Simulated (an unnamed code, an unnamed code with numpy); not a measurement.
# Carriers in SnO2, part 4 of 4

Wanted: the gap, valleys, effective masses and constant-relaxation-time transport of SnO2.

unnamed code; DFT PBEsol, scalar-relativistic, plane waves, PAW; PAW set soft_1.

So far, gap on the ground-state mesh (eV): step 2 (a first look on a coarse mesh) 2.08; step 3 (relaxing the structure) 2.61; step 5 (tight relaxation) 2.63. The relaxed cell has a = 3.191, c = 12.585 Å (conventional setting).

## Step 9: Curvature at the band edges

Central differences along 13 directions give the curvature at each extremum. Two step lengths are used, which the caption names.

File input.yaml:

```yaml
crystal:
  lattice:
    - [3.1914188699, 0.0, 0.0]
    - [-1.595709435, 2.7638498155, 0.0]
    - [0.0, 0.0, 12.5846724501]
  atoms:
    - { symbol: Sn, position: [0.0, 0.0, 0.5] }
    - { symbol: Sn, position: [0.0, 0.0, 0.0] }
    - { symbol: O, position: [0.6666666667, 0.3333333333, 0.4201144334] }
    - { symbol: O, position: [0.6666666667, 0.3333333333, 0.0798855666] }
    - { symbol: O, position: [0.3333333333, 0.6666666667, 0.5798855666] }
    - { symbol: O, position: [0.3333333333, 0.6666666667, 0.9201144334] }
kpoints:
  mp_grid: { grid: [9, 9, 2] }
hamiltonian:
  xc: pbesol
  pseudopotentials: { kind: paw, paw: { folder: soft_1 }, xc_functional: pbe }
scf:
  occupations: { method: gaussian, width: 0.01 }
  n_extra_bands: 12
output:
  eigenvalues: true
  eigenstates:
    kpoints:
      - [0.0, 0.0, 0.0]
      - [0.004063441, -0.00203172, 0.0]
      - [0.0, 0.003519043, 0.0]
      - [0.0, 0.0, 0.016023303]
      - [0.002873286, 0.001051696, 0.0]
      - [0.002873286, -0.003924982, 0.0]
      - [0.002873286, -0.001436643, 0.011330186]
      - [0.002873286, -0.001436643, -0.011330186]
      [... 98 more points cut here ...]
basis:
  ecutwfc: 600.0
checkpoint:
  read: start.run
  write: ck
  compress: false
  write_wavefunctions: false
  write_every: 100000
```

On the command line:

```console
dft run input.yaml --threads 4 --pin off --max-ram 16384MiB --backend cpu --events-out ev --progress --plain --runs-dir out
```

Numbers of over 12 decimals in the logs are rounded to 6 here.

What it wrote:

```text
[...]
Crystal: 6 atoms, lattice volume = 111.004 Å³
Basis set: ecut = 600 eV, 3747 PW (Γ)
Bands: 38, of which v1, the nominal top of the filled ones, is band 26 counted from 1 (25 counted from 0)
Symmetry: 24 space group operations
[...]
k-points: 24 of 162
[...]
SCF iter   2: F=-14142.171176 eV  HF=-14142.171176 eV  |F-HF|=2.09e-9  |Δ(HF+E_count)|=   6.94e-7  Δρ=5.78e-7  dr2=8.05e-10  ethr=1.69e-12  ⟨swp⟩=8.1  Hψ=4171  notcnv=0
SCF 1 converged in 2 iterations: F = -14142.171176 eV  dr2 = 8.05e-10
[...]
SCF converged after 2 iterations
Free energy (F): -14142.171176 eV
[...]
Internal energy: -14142.171176 eV  (E = F + TS)
E sigma→0 (E₀):  -14142.171176 eV
Fermi energy:    4.071412 eV
[...]
--- Band table (eV; the first three rows and the last of 24) ---
  k-point 0: bands = [... 22 lower, 2.0340, 2.0360, 2.0360, 2.2012, 5.3865, 5.6748, 8.4865, 8.6453, ... 8 higher]
  k-point 1: bands = [... 22 lower, 2.0350, 2.0350, 2.1156, 2.1156, 5.5293, 5.5293, 8.5692, 8.5692, ... 8 higher]
  k-point 2: bands = [... 22 lower, 2.1616, 2.1639, 2.3505, 2.4603, 6.0081, 6.2481, 8.9069, 9.1132, ... 8 higher]
  k-point 23: bands = [... 22 lower, 2.5631, 2.5631, 2.6025, 2.6025, 9.2578, 9.2578, 12.7042, 12.7042, ... 8 higher]
```

The job ended after 11 s (4 threads of Arm Neoverse V1, shared host; peak memory 0.66 GiB).

This step gave:

| Quantity | Value |
| --- | --- |
| gap | 2.623 eV |
| least direct gap at the extrema | 3.185 eV |

Principal masses from central differences at 0.008 and 0.03 1/Å; none where several bands meet, where no mass tensor could be fitted or where the gap at the point is too small for a parabola. Band extrema:

| band | point | k1 | k2 | k3 | valleys in the zone | degeneracy | E - E_VBM (eV) | direct gap there (eV) | m1 (m_e) | m2 (m_e) | m3 (m_e) | DOS mass of one valley (m_e) | conductivity mass (m_e) | non-parabolicity (1/eV) |
| --- | --- | --- | --- | --- | --- | --- | --- | --- | --- | --- | --- | --- | --- | --- |
| conduction | Γ | 0 | 0 | 0 | 1 | 1 | 2.623 | 3.185 | 0.335 | 0.335 | 1.35 | 0.532 | 0.446 | - |
| valence | Γ-K 0.72 | 0.241 | 0.2408 | 0 | 6 | 1 | 0 | 6.068 | 2.96 | 4.88 | 7.18 | 4.7 | 4.4 | - |

Cartesian directions of the cell. Directional masses, by row:

| band | point | branch from the edge | offset from the edge (eV) | m along 100 (m_e) | m along 010 (m_e) | m along 001 (m_e) | m along 110 (m_e) | m along 101 (m_e) | m along 011 (m_e) | m along 111 (m_e) |
| --- | --- | --- | --- | --- | --- | --- | --- | --- | --- | --- |
| conduction | Γ | 1 | 0 | 0.335 | 0.335 | 1.35 | 0.335 | 0.535 | 0.535 | 0.447 |
| valence | Γ-K 0.72 | 1 | 0 | 4.21 | 3.29 | 7.2 | 3.04 | 5.3 | 4.51 | 3.77 |
| valence | Γ-K 0.72 | 2 | 0.0582 | 3.8 | 2.97 | - | 2.75 | 20.5 | 11.7 | 5.34 |

Band alignment, in eV, zero at the valence-band maximum:

|  | energy (eV) |
| --- | --- |
| conduction Γ | 2.62 |
| valence Γ-K 0.72 | 0.00 |
| valence Γ-K 0.72 | -0.06 |

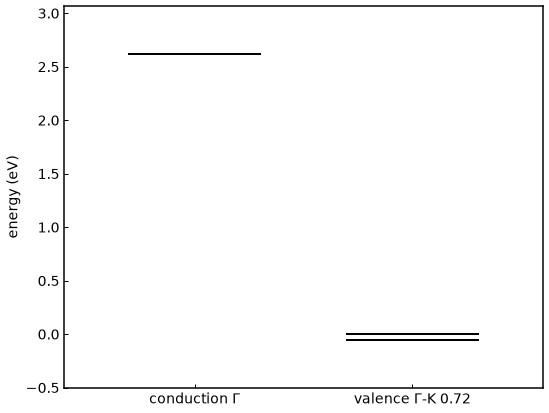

Band alignment.

The refined gap is 2.623 eV, 7 meV under the value on the ground-state mesh, which misses an extremum.

## Step 10: Transport from the interpolated bands

The bands are interpolated by star functions and summed on a fine mesh. With rigid bands and one relaxation time τ, the Seebeck coefficient is free of τ and the conductivities scale with it.

This step: DFT PBEsol, scalar-relativistic, plane waves, PAW; PAW set soft_1 (unnamed code with numpy post-processing).

Numbers from this step:

| Item | Value |
| --- | --- |
| hole density-of-states mass at 300 K | 18.7 m_e, all valleys |
| electron density-of-states mass at 300 K | 0.583 m_e, all valleys; rough where light |
| gap used | 2.623 eV |

Rigid bands, constant relaxation time; rows that the mesh does not resolve are left out; y agrees with x. Transport, by row, the first 40 of 48 rows:

| T (K) | doping (cm^-3, + holes) | mu - E_VBM (eV) | S x (uV/K) | S z (uV/K) | sigma/tau x (1/(Ω m s)) | sigma/tau z (1/(Ω m s)) | kappa_e/tau x (W/(m K s)) | kappa_e/tau z (W/(m K s)) | S² sigma/tau x (W/(m K² s)) | S² sigma/tau z (W/(m K² s)) | R_H, B along z (cm³/C) | Lorenz number (1e-8 V²/K²) | conductivity mass (m_e) | minority/majority carriers | mean S with tau ~ 1/DOS (uV/K) |
| --- | --- | --- | --- | --- | --- | --- | --- | --- | --- | --- | --- | --- | --- | --- | --- |
| 300 | -1.00e21 | 3.156 | -17.4 | 1 | 6.62e19 | 3.92e18 | 4.77e14 | 2.87e13 | 2.00e10 | 4160000 | -0.00624 | 2.4 | 0.62 | 1.90e-53 | -12.9 |
| 300 | -3.00e20 | 2.884 | -46.5 | -19.5 | 2.22e19 | 3.64e18 | 1.59e14 | 2.33e13 | 4.82e10 | 1.38e9 | -0.0208 | 2.36 | 0.527 | 2.40e-48 | -19.9 |
| 300 | -1.00e20 | 2.758 | -80.3 | -55.8 | 7.80e18 | 1.86e18 | 5.46e13 | 1.20e13 | 5.03e10 | 5.78e9 | -0.0624 | 2.32 | 0.485 | 9.40e-46 | -35.8 |
| 300 | -3.00e19 | 2.675 | -140.2 | -131.8 | 2.40e18 | 6.74e17 | 1.53e13 | 3.53e12 | 4.71e10 | 1.17e10 | -0.209 | 2.08 | 0.464 | 7.70e-44 | -100.7 |
| 300 | -1.00e19 | 2.63 | -220.6 | -221.8 | 8.09e17 | 2.23e17 | 4.74e12 | 1.10e12 | 3.93e10 | 1.10e10 | -0.626 | 1.92 | 0.459 | 1.40e-42 | -181.6 |
| 300 | -3.00e18 | 2.592 | -319.7 | -324.5 | 2.44e17 | 6.58e16 | 1.37e12 | 3.17e11 | 2.49e10 | 6.93e9 | -2.09 | 1.84 | 0.459 | 1.90e-41 | -279.6 |
| 300 | -1.00e18 | 2.562 | -413 | -418.9 | 8.12e16 | 2.18e16 | 4.51e11 | 1.05e11 | 1.39e10 | 3.82e9 | -6.26 | 1.82 | 0.459 | 1.90e-40 | -372.5 |
| 300 | -1.00e17 | 2.502 | -610.9 | -617.3 | 8.13e15 | 2.17e15 | 4.49e10 | 1.04e10 | 3.03e9 | 8.28e8 | -62.6 | 1.81 | 0.459 | 1.90e-38 | -570.1 |
| 300 | 1.00e17 | 0.2564 | 1044 | 1025 | 5.17e14 | 2.59e14 | 1.78e9 | 8.41e8 | 5.64e8 | 2.72e8 | 39 | 1.13 | 6.54 | 1.90e-38 | 995.7 |
| 300 | 1.00e18 | 0.1969 | 845.6 | 826.8 | 5.17e15 | 2.59e15 | 1.78e10 | 8.41e9 | 3.70e9 | 1.77e9 | 3.9 | 1.13 | 6.54 | 1.90e-40 | 797.3 |
| 300 | 3.00e18 | 0.1685 | 751 | 732.1 | 1.55e16 | 7.76e15 | 5.34e10 | 2.52e10 | 8.75e9 | 4.16e9 | 1.3 | 1.13 | 6.54 | 2.10e-41 | 702.6 |
| 300 | 1.00e19 | 0.1373 | 647.2 | 628.4 | 5.17e16 | 2.58e16 | 1.78e11 | 8.41e10 | 2.17e10 | 1.02e10 | 0.39 | 1.13 | 6.54 | 1.90e-42 | 598.9 |
| 300 | 3.00e19 | 0.1089 | 552.6 | 533.8 | 1.55e17 | 7.74e16 | 5.33e11 | 2.52e11 | 4.73e10 | 2.21e10 | 0.13 | 1.13 | 6.55 | 2.10e-43 | 504.4 |
| 300 | 1.00e20 | 0.0775 | 449.1 | 430.2 | 5.15e17 | 2.57e17 | 1.77e12 | 8.39e11 | 1.04e11 | 4.75e10 | 0.0386 | 1.14 | 6.57 | 1.90e-44 | 401.3 |
| 300 | 3.00e20 | 0.0483 | 355 | 336.1 | 1.53e18 | 7.60e17 | 5.27e12 | 2.50e12 | 1.93e11 | 8.59e10 | 0.0126 | 1.14 | 6.63 | 2.00e-45 | 308.3 |
| 300 | 1.00e21 | 0.0144 | 252.9 | 234.2 | 4.98e18 | 2.42e18 | 1.71e13 | 8.17e12 | 3.19e11 | 1.33e11 | 0.00353 | 1.14 | 6.82 | 1.70e-46 | 210.2 |
| 600 | -1.00e21 | 3.155 | -34.7 | 1.2 | 6.57e19 | 3.91e18 | 9.06e14 | 5.60e13 | 7.93e10 | 5400000 | -0.00625 | 2.3 | 0.625 | 1.80e-26 | -26.5 |
| 600 | -3.00e20 | 2.874 | -86.9 | -40.1 | 2.20e19 | 3.26e18 | 2.88e14 | 3.51e13 | 1.66e11 | 5.25e9 | -0.0208 | 2.16 | 0.537 | 1.40e-23 | -49 |
| 600 | -1.00e20 | 2.737 | -145.3 | -106.5 | 7.65e18 | 1.61e18 | 9.88e13 | 1.58e13 | 1.61e11 | 1.83e10 | -0.0625 | 2.1 | 0.5 | 5.70e-22 | -86.9 |
| 600 | -3.00e19 | 2.639 | -228.2 | -197.3 | 2.34e18 | 5.65e17 | 2.92e13 | 4.95e12 | 1.22e11 | 2.20e10 | -0.209 | 2.01 | 0.483 | 1.30e-20 | -167.9 |
| 600 | -1.00e19 | 2.571 | -316 | -289.3 | 7.86e17 | 1.95e17 | 9.57e12 | 1.64e12 | 7.84e10 | 1.63e10 | -0.626 | 1.96 | 0.479 | 1.40e-19 | -256.3 |
| 600 | -3.00e18 | 2.505 | -417.3 | -392.3 | 2.36e17 | 5.90e16 | 2.85e12 | 4.88e11 | 4.11e10 | 9.08e9 | -2.09 | 1.94 | 0.477 | 1.70e-18 | -357.8 |
| 600 | -1.00e18 | 2.446 | -511.3 | -486.8 | 7.88e16 | 1.97e16 | 9.48e11 | 1.62e11 | 2.06e10 | 4.67e9 | -6.26 | 1.93 | 0.477 | 1.60e-17 | -451.9 |
| 600 | -1.00e17 | 2.327 | -709.4 | -685.2 | 7.88e15 | 1.97e15 | 9.47e10 | 1.62e10 | 3.97e9 | 9.27e8 | -62.6 | 1.93 | 0.476 | 1.60e-15 | -650 |
| 600 | 1.00e17 | 0.5655 | 1089 | 1078 | 3.59e14 | 1.61e14 | 1.72e9 | 6.76e8 | 4.25e8 | 1.87e8 | 28.6 | 0.782 | 9.62 | 1.60e-15 | - |
| 600 | 1.00e18 | 0.4465 | 890.2 | 879.9 | 3.59e15 | 1.61e15 | 1.72e10 | 6.76e9 | 2.85e9 | 1.24e9 | 2.86 | 0.782 | 9.62 | 1.60e-17 | 886.4 |
| 600 | 3.00e18 | 0.3897 | 795.5 | 785.3 | 1.08e16 | 4.82e15 | 5.17e10 | 2.03e10 | 6.82e9 | 2.97e9 | 0.954 | 0.782 | 9.62 | 1.80e-18 | 791.7 |
| 600 | 1.00e19 | 0.3274 | 691.8 | 681.5 | 3.59e16 | 1.61e16 | 1.72e11 | 6.76e10 | 1.72e10 | 7.46e9 | 0.286 | 0.782 | 9.62 | 1.60e-19 | 688 |
| 600 | 3.00e19 | 0.2705 | 597.1 | 586.8 | 1.08e17 | 4.82e16 | 5.17e11 | 2.03e11 | 3.84e10 | 1.66e10 | 0.0953 | 0.783 | 9.63 | 1.80e-20 | 593.4 |
| 600 | 1.00e20 | 0.2081 | 493.3 | 483.1 | 3.58e17 | 1.60e17 | 1.72e12 | 6.75e11 | 8.71e10 | 3.74e10 | 0.0285 | 0.784 | 9.65 | 1.60e-21 | 489.8 |
| 600 | 3.00e20 | 0.1506 | 398.4 | 388.3 | 1.07e18 | 4.76e17 | 5.17e12 | 2.02e12 | 1.70e11 | 7.18e10 | 0.00937 | 0.789 | 9.71 | 1.80e-22 | 395.7 |
| 600 | 1.00e21 | 0.086 | 294.1 | 284.3 | 3.49e18 | 1.55e18 | 1.73e13 | 6.67e12 | 3.02e11 | 1.25e11 | 0.00269 | 0.805 | 9.92 | 1.50e-23 | 293.8 |
| 900 | -1.00e21 | 3.151 | -51.5 | -2 | 6.50e19 | 3.87e18 | 1.27e15 | 7.72e13 | 1.73e11 | 16200000 | -0.00626 | 2.17 | 0.632 | 2.10e-17 | -39 |
| 900 | -3.00e20 | 2.857 | -119 | -60.9 | 2.16e19 | 2.89e18 | 3.90e14 | 3.94e13 | 3.06e11 | 1.07e10 | -0.0209 | 1.97 | 0.55 | 3.10e-15 | -77.3 |
| 900 | -1.00e20 | 2.704 | -191.9 | -140.3 | 7.48e18 | 1.36e18 | 1.33e14 | 1.60e13 | 2.75e11 | 2.67e10 | -0.0626 | 1.93 | 0.518 | 6.60e-14 | -131.3 |
| 900 | -3.00e19 | 2.583 | -284.4 | -237.5 | 2.28e18 | 4.64e17 | 4.02e13 | 5.09e12 | 1.84e11 | 2.62e10 | -0.209 | 1.89 | 0.505 | 1.00e-12 | -219 |
| 900 | -1.00e19 | 2.49 | -375.4 | -330.5 | 7.63e17 | 1.60e17 | 1.34e13 | 1.72e12 | 1.08e11 | 1.75e10 | -0.627 | 1.88 | 0.501 | 1.00e-11 | -309.2 |
| 900 | -3.00e18 | 2.393 | -477.8 | -433.7 | 2.29e17 | 4.87e16 | 4.01e12 | 5.16e11 | 5.24e10 | 9.16e9 | -2.09 | 1.87 | 0.5 | 1.20e-10 | -411.4 |
| 900 | -1.00e18 | 2.307 | -572.1 | -528.2 | 7.65e16 | 1.63e16 | 1.34e12 | 1.72e11 | 2.50e10 | 4.55e9 | -6.27 | 1.87 | 0.499 | 1.10e-9 | -505.6 |
| 900 | -1.00e17 | 2.128 | -770.3 | -726.6 | 7.65e15 | 1.63e15 | 1.34e11 | 1.72e10 | 4.54e9 | 8.61e8 | -62.7 | 1.87 | 0.499 | 1.10e-7 | -703.8 |

Mean of the diagonal. Table of Seebeck coefficient by p-type doping:

| p-type doping (cm^-3) | 300 K (μV/K) | 600 K (μV/K) | 900 K (μV/K) |
| --- | --- | --- | --- |
| 1.0e17 | 1038 | 1085 | 1110 |
| 1.0e18 | 839 | 887 | 912 |
| 3.0e18 | 745 | 792 | 817 |
| 1.0e19 | 641 | 688 | 713 |
| 3.0e19 | 546 | 594 | 618 |
| 1.0e20 | 443 | 490 | 515 |
| 3.0e20 | 349 | 395 | 420 |
| 1.0e21 | 247 | 291 | 316 |

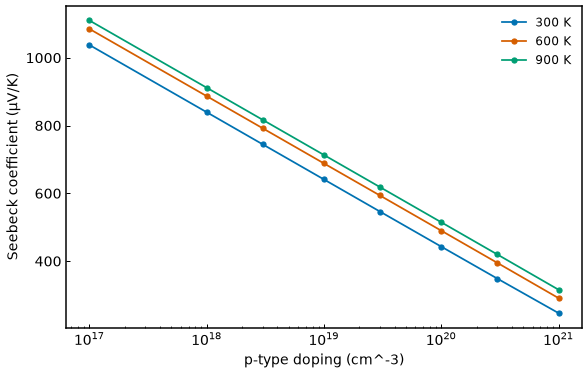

Seebeck coefficient against p-type doping.

The density of states has structure finer than the step of the table below, so its rows give means over 0.5 eV, whole bins alone (the curve runs from -1.5 to 4.12 eV). Peaks (eV: height): -1.30: 13.3, -0.40: 21.2, -0.12: 20.9.

Density of states against energy, zero at the valence-band maximum; means over each step:

| energy (eV) | density of states (states/eV/cell) |
| --- | --- |
| -1.0 | 2.02 |
| -0.5 | 9.05 |
| 0.0 | 6.95 |
| 0.5 | 0 |
| 1.0 | 0 |
| 1.5 | 0 |
| 2.0 | 0 |
| 2.5 | 0.0185 |
| 3.0 | 0.263 |
| 3.5 | 0.366 |

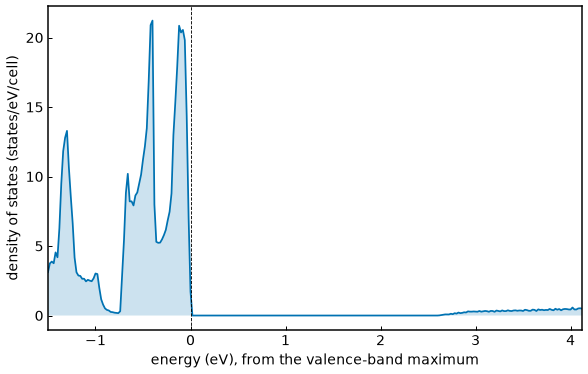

Density of states against energy.

Settings: bands on 18×18×4 points, 759 star functions (5 a point), sums on 120×120×24; no shift of the gap.

The thermal density-of-states mass of electrons, 0.58 mₑ, agrees with 0.53 mₑ from the curvature and the valley count.

## Step 11: Summary of results

| Item | Value |
| --- | --- |
| gap | 2.623 eV, indirect |
| valence-band maximum | Γ–K at 0.72 |
| conduction-band minimum | Γ |
| electron masses (mₑ) | 0.335, 0.335, 1.35 |
| hole masses (mₑ) | 2.96, 4.88, 7.18 |
| hole valleys | 6 |
| Seebeck coefficient at 300 K, n-type 1e19 cm⁻³ (x, y, z) | -221, -221, -222 µV/K |
| Seebeck coefficient at 300 K, p-type 1e19 cm⁻³ (x, y, z) | 647, 647, 628 µV/K |

**Reading.** SnO2 has an indirect gap of 2.62 eV at this level, from Γ–K at 0.72 to Γ, with conductivity masses of 0.45 mₑ (from the curvature) for electrons and 4.4 mₑ for holes. The conduction valley is strongly anisotropic: its heaviest mass is 4.0 times its lightest. At 1e20 cm⁻³ and 300 K the power factor over τ is larger for holes, by a factor of 2.4; equal relaxation times are assumed, which favours heavy bands. Between 1e17 and 1e18 cm⁻³ the Seebeck coefficient of holes falls by 198 µV/K, the (k/e) ln 10 = 198 µV/K a decade of a non-degenerate gas. At 300 K and 1e18 cm⁻³ the holes give a Lorenz number of 1.13e-8 V²/K², against 1.86e-8 for one parabolic band: bands that are flat along one direction or narrow against kT pull it down (1.49e-8 in two dimensions). Holes this heavy tend to trap themselves as small polarons, for which band transport fails. Semilocal functionals usually give gaps that are too small, and light masses that are too light along with them. Spin–orbit coupling is left out, which can shift and split bands of the heavier elements. The PAW files were made for PBE, whichever functional acts on the valence electrons.

[Launcher and loader lines and one remark on files are left out of these logs.]

[Logs are printed without paths, hosts, clocks, repeated set-up lines and the standing remarks that a program may print on its own settings, such as how far it seeks lower states.]

[Hosts, paths, dates, database ids (printed as entryN), source tags and the programs' standing remarks are cut or masked in the printed files.]
